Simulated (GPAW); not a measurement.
# Momentum dependence of losses in BeTe

BeTe (space group F4̄3m, No. 216), a = 5.540 Å. GPAW computed the loss function with PBE in the random-phase approximation, with local fields, on 11 × 11 × 11 k-points and with Lorentzian lines of 0.30 eV full width. Each curve belongs to one momentum that the fast electron hands over, and is widened by a Gaussian of 0.8 eV, much as a spectrometer would do.

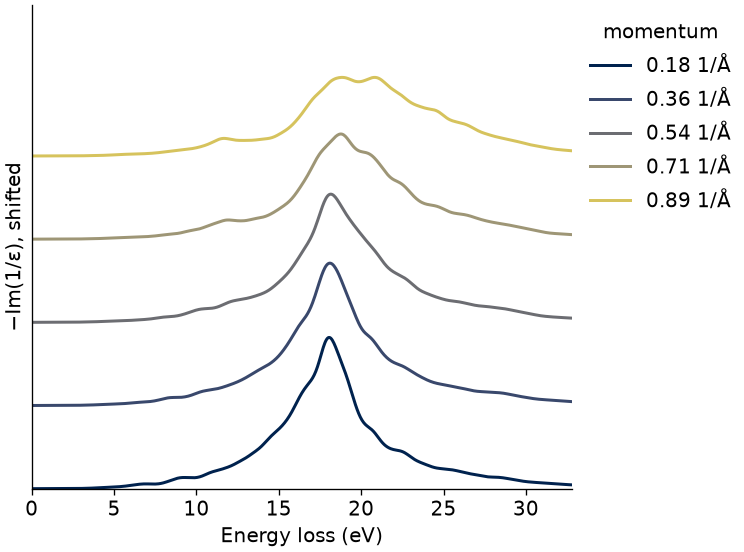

| momentum (1/Å) | highest point (eV) | its height |
| --- | --- | --- |
| 0.18 | 18.1 | 3.47 |
| 0.36 | 18.1 | 3.27 |
| 0.54 | 18.2 | 2.94 |
| 0.71 | 18.8 | 2.42 |
| 0.89 | 20.8 | 1.81 |

The highest point moves up with momentum, from 18.1 to 20.8 eV. Such a step can come from weight that passes from one maximum to another, rather than from one excitation that shifts. The momentum points along a body diagonal of the cube.

Small ripples in the curves can come from the mesh.

Measured cost of this study's runs, whether or not they are used above (GPAW, PBE, BeTe, 2 atoms, cutoff 500 eV), all on 1 thread of Arm Neoverse V1, shared host:

| run | k-mesh | local-field cutoff | wall time |
| --- | --- | --- | --- |
| SCF | 7×7×7 | – | 5.1 s |
| states at fixed density | 11×11×11 | – | 97 s |
| loss spectrum | 11×11×11 | 50 eV | 59 s |

Each time is that of one step. Some steps read the files of earlier runs, which need not all be listed here.
